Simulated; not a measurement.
CH6BGaS: single-point calculation

System: CH6BGaS.
Method: RKS rPW86-PBE/def2-TZVPP.

Some settings of this run were made unusual or wrong on purpose. The geometry comes from this level: PBE0-D4/def2-TZVP. Figures and captions count atoms from 1; the log counts them from 0 in places.

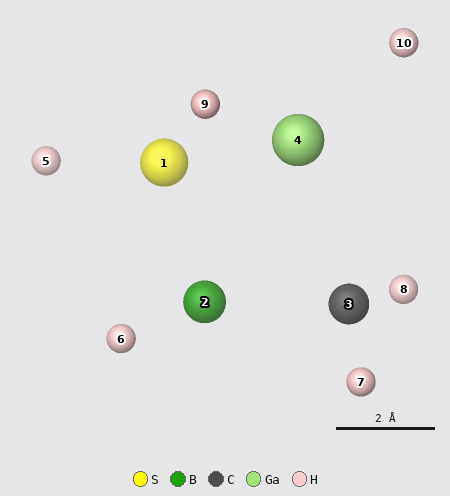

The structure as given in the input (ball-and-stick view, seen at a tilt; atoms are numbered from 1 in the order of the input). Sticks are drawn by distance; a stretched bond gets none, so the picture shows separate pieces.

Input
```yaml
crystal:
  periodic: [false, false, false]
  atoms:
    - {symbol: S, position_ang: [-2.182546, 0.713059, -2.761880]}
    - {symbol: B, position_ang: [-1.633271, -1.243563, 0.289883]}
    - {symbol: C, position_ang: [1.255598, -2.206227, 0.523604]}
    - {symbol: Ga, position_ang: [1.718973, 1.498265, 0.272944]}
    - {symbol: H, position_ang: [-4.188074, 1.922163, -1.932474]}
    - {symbol: H, position_ang: [-3.142746, -0.877564, 1.630707]}
    - {symbol: H, position_ang: [1.365240, -3.220389, 2.249000]}
    - {symbol: H, position_ang: [1.942483, -2.895686, -0.965000]}
    - {symbol: H, position_ang: [0.939392, 3.725708, 2.267353]}
    - {symbol: H, position_ang: [4.037654, 2.016885, -1.636778]}
basis:
  gaussian: {orbitals: def2-TZVPP}
hamiltonian: {xc: {name: rPW86-PBE}, pseudopotentials: {relativity: none}}
output: {forces: true}
```

Machine: 4 threads of Intel Xeon, 15 GiB of memory available, shared host.

Launch command:
```bash
dft run in.yaml --threads 4 --pin off --events-out ev --progress --plain --max-ram 10444MiB
```

Log
```
Functional definition: rPW86-PBE
  name "rPW86-PBE"
  cite "Murray, Lee & Langreth, J. Chem. Theory Comput. 5, 2754 (2009) doi:10.1021/ct900365q"
  cite "Perdew, Burke & Ernzerhof, Phys. Rev. Lett. 77, 3865 (1996) doi:10.1103/PhysRevLett.77.3865"
  parent pbe
  exchange = rpw86_x
  correlation = pbe_c
1355 factors; their error is unknown
mean field evaluation 1: about -65026.7503 eV, gradient 5.2e1 eV
mean field evaluation 2: about -64774.7721 eV, gradient 1.6e2 eV
mean field evaluation 4: about -64946.9508 eV, gradient 9.6e1 eV
mean field evaluation 8: about -65035.5029 eV, gradient 1.8e-1 eV
mean field evaluation 16: about -65035.4849 eV, gradient 1.4e-5 eV
mean field evaluation 32: about -65020.9447 eV, gradient 3.8e1 eV
mean field evaluation 64: about -65032.4654 eV, gradient 1.1e1 eV
mean field evaluation 96: about -65034.8166 eV, gradient 4.9e0 eV
mean field -65035.48490157 eV, -2390.0099874978 hartree, gradient 1.4e-5 eV, S^2 0.000000; 6 other end points of the search recorded, 0 dependent functions left out
the calculation of the forces begins
reference -65035.48509053 eV, -2390.0099944420 hartree; 32, 32 occupied and 204, 204 virtual orbitals, 1355 factors
Total energy: -65035.48509053 eV, -2390.0099944420 hartree
Atom 0 at    -2.182546     0.713059    -2.761880 Å, force    -1.775382     0.863671     1.372778 eV/Å
Atom 1 at    -1.633271    -1.243563     0.289883 Å, force    -1.142590     0.326781     1.134345 eV/Å
Atom 2 at     1.255598    -2.206227     0.523604 Å, force     0.738905    -1.112519    -0.458762 eV/Å
Atom 3 at     1.718973     1.498265     0.272944 Å, force     0.311035     0.399376    -0.079886 eV/Å
Atom 4 at    -4.188074     1.922163    -1.932474 Å, force     1.978403    -1.178363    -0.785402 eV/Å
Atom 5 at    -3.142746    -0.877564     1.630707 Å, force     1.797315    -0.409528    -1.606699 eV/Å
Atom 6 at     1.365240    -3.220389     2.249000 Å, force    -0.103197     1.026294    -2.591520 eV/Å
Atom 7 at     1.942483    -2.895686    -0.965000 Å, force    -1.361033     0.857703     2.993913 eV/Å
Atom 8 at     0.939392     3.725708     2.267353 Å, force     0.178235    -0.601137    -0.488904 eV/Å
Atom 9 at     4.037654     2.016885    -1.636778 Å, force    -0.621691    -0.172279     0.510137 eV/Å
Dipole moment:     0.322336    -0.089559     0.369829 e Å
```

What the run reported

| quantity | value |
| --- | --- |
| outcome | converged |
| total energy | −65035.4851 eV |
| SCF solution under orbital rotations | stable |
| largest force (length of the vector) | 3.399 eV/Å |
| dipole moment | 2.40 D |
| wall time | 11 s (CPU time 38 s) |
| peak memory | 0.54 GiB |

A setting was made wrong on purpose: the coordinates are scaled as if typed in the wrong unit. The run converged all the same; its numbers are those of the faulty input and shouldn't be used.
